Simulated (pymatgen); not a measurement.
# SrNi₂Ge₂: X-ray and neutron lines compared

SrNi₂Ge₂ (space group I4/mmm, No. 139), a = 4.155 Å and c = 10.328 Å (computed by DFT). Both patterns were computed from this one structure by kinematic theory, for X-rays of 0.3542 Å and neutrons of 2.0775 Å (nuclear scattering alone). The axis d doesn’t depend on the wavelength, so lines of the same planes stand at the same place.

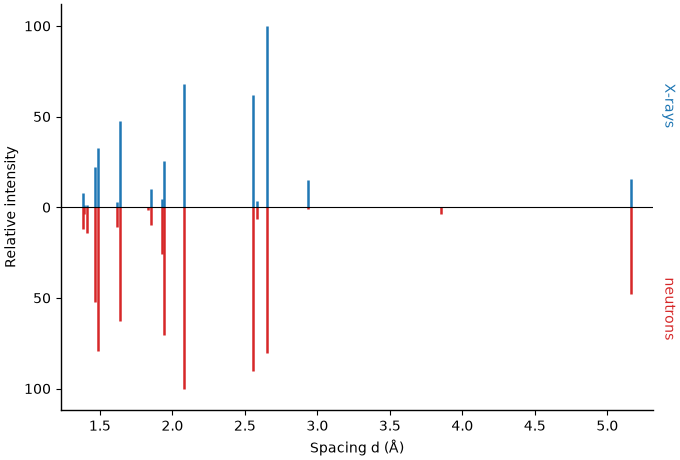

In the range that both cover, (103) (d = 2.651 Å) is the strongest line with X-rays and (200) (d = 2.078 Å) with neutrons. (116) goes from 33 % with X-rays to 79 % with neutrons. X-rays scatter from electrons, so Sr with 38 of them outweighs Ni with 28, and the atoms' scattering falls off towards small d. Neutrons scatter from nuclei, without such a fall-off, and with scattering lengths that have nothing to do with the number of electrons: 7.0 fm for Sr, 8.2 fm for Ge and 10.3 fm for Ni. The X-ray pattern was computed with a B factor of 1.0 Å², the neutron pattern with B factors of 1.0 to 1.5 Å². Both patterns are scaled to their strongest line in the range shown; lines under about 1 % are missing. The structure is taken as given: this run doesn't tell whether it is the form that the compound takes at room conditions.

Wall times of the underlying runs (pymatgen, SrNi2Ge2), all on 1 thread of Arm Neoverse V2, shared host:

| run | wall time |
| --- | --- |
| X-ray powder pattern | 1.2 s |
| neutron powder pattern | 1.4 s |
